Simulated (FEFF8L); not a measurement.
# Fine structure above the V K edge of GdVO₄ at several temperatures

GdVO₄, tetragonal, space group I4₁/amd (No. 141), a = 7.190 Å and c = 6.330 Å. The EXAFS of the V atoms was computed with FEFF from the structure: scattering paths within 4 Å, amplitude factor 0.9. Left: the oscillations, weighted by k². Right: the size of their Fourier transform over k from 3 to 14.5 1/Å. The nearest neighbours are four O at 1.66 Å, two Gd at 3.17 Å and four O at 3.37 Å.

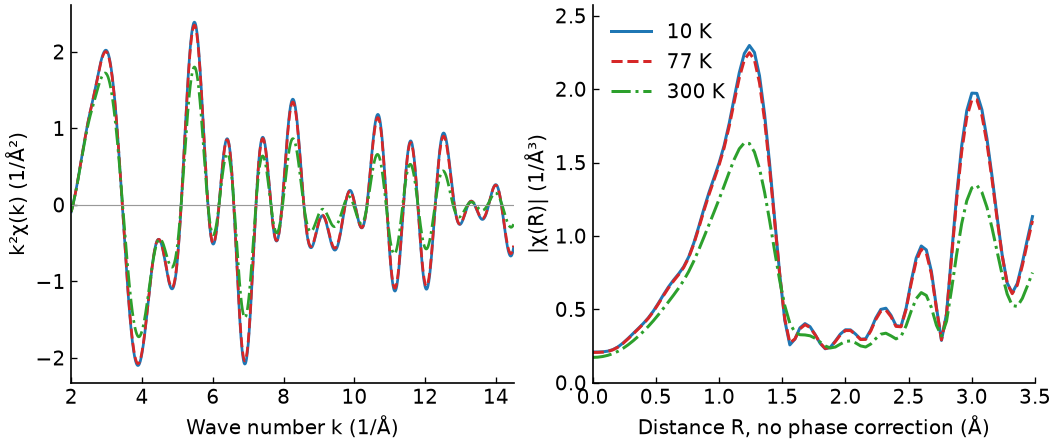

From 10 to 300 K the oscillations between 8 and 12 1/Å shrink to 58 % of their size, and the transform's peak at 1.24 Å, the highest at 10 K, to 71 %. The thermal motion of the atoms smears the distances, which damps the signal more the larger k is. Its size comes from a correlated Debye model with an assumed Debye temperature of 500 K, not from measured or computed vibrations. One Debye temperature serves for all pairs, so stiff bonds are damped too much and soft ones too little. One structure serves for all temperatures, so expansion and phase changes aren't included.

Measured cost of the runs behind these results (FEFF8L, GdVO4, core hole full), all on 1 thread of Arm Neoverse N1, shared host:

| run | runs | wall time |
| --- | --- | --- |
| EXAFS paths | 1 | 0.84 s |
| EXAFS from stored paths | 2 | 0.06 to 0.07 s each |

Each time is that of one step. Some steps read the files of earlier runs, which need not all be listed here.
